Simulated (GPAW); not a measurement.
## BaF2 (Fm-3m): refractive index against wavelength

The refractive index of BaF2 (Fm-3m) below the direct gap (6.87 eV on the mesh) is read from one computed spectrum, n = √(Re ε).

Cell: a, b, c = 4.384, 4.384, 4.384 Å (primitive vectors), 3 atoms.

Method: GPAW 26.7.0, PBE, RPA, k-mesh 9×9×9, local fields up to 70 eV, Lorentzian half width 0.12 eV.

Launch of the response step: `OMP_NUM_THREADS=1 python df.py`. The run took 1.7 min, its band step included, on 1 thread of Arm Neoverse V1, with other jobs on the host.

| wavelength (nm) | photon energy E (eV) | n |
| --- | --- | --- |
| 633 | 1.959 | 1.5112 |
| 532 | 2.331 | 1.5160 |
| 450 | 2.755 | ? |
| 405 | 3.061 | 1.5285 |
| 365 | 3.397 | 1.5358 |
| 308 | 4.025 | 1.5528 |
| 266 | 4.661 | 1.5753 |

In the single-oscillator model n² − 1 = E₀E_d/(E₀² − E²), so 1/(n² − 1) = E₀/E_d − E²/(E₀E_d) is linear in E².

Working, on the rows shown:

| x = E² (eV²) | y = 1/(n² − 1) |
| --- | --- |
| 3.83641 | 0.778983 |
| 5.43137 | 0.770264 |
| 9.37179 | 0.748328 |
| 11.5384 | 0.736008 |
| 16.2043 | 0.708623 |
| 21.7255 | 0.67496 |

Means: x̄ = 11.351, ȳ = 0.73619. Σ(x − x̄)(y − ȳ) = -1.316, Σ(x − x̄)² = 226.6. Slope = -1.316 / 226.6 = -0.005808; intercept = ȳ − slope · x̄ = 0.80212. Turned back into n, the line misses the rows shown by at most 0.00068.

Q: What does the fit predict for the withheld row, and how well does it do?

A: At x = 7.5912 the line gives y = 0.75803, that is 1.5229. The run gave 1.5228, so the interpolation is off by 9.3e-05, 0.1 % of the range in the table.

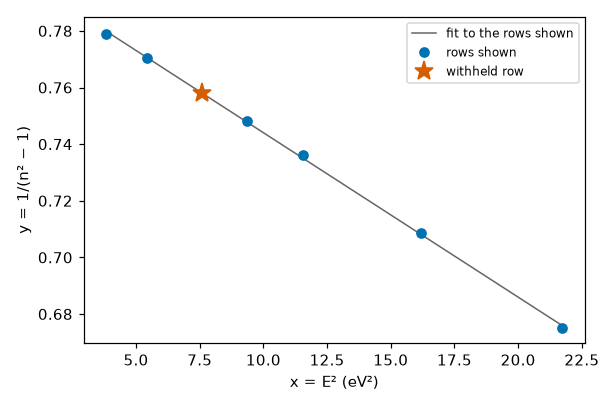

Refitted with all rows, the slope is -0.00581 and the intercept 0.80217. These give E₀ = √(intercept/−slope) = 11.75 eV and E_d = E₀/intercept = 14.6 eV; E₀ is 1.7 times the direct gap. The electronic limit at long wavelengths, without lattice vibrations, is n = √(1 + 1/intercept) = 1.499. Excitons are left out; PBE gaps are as a rule too small. The values come from a sum over the points of one k-mesh and carry its error, which grows as the direct gap shrinks. This version of GPAW has incomplete matrix elements in the optical limit, which can lower ε − 1 by up to a tenth where first-row anions or d states rule. Spin-orbit coupling is left out.
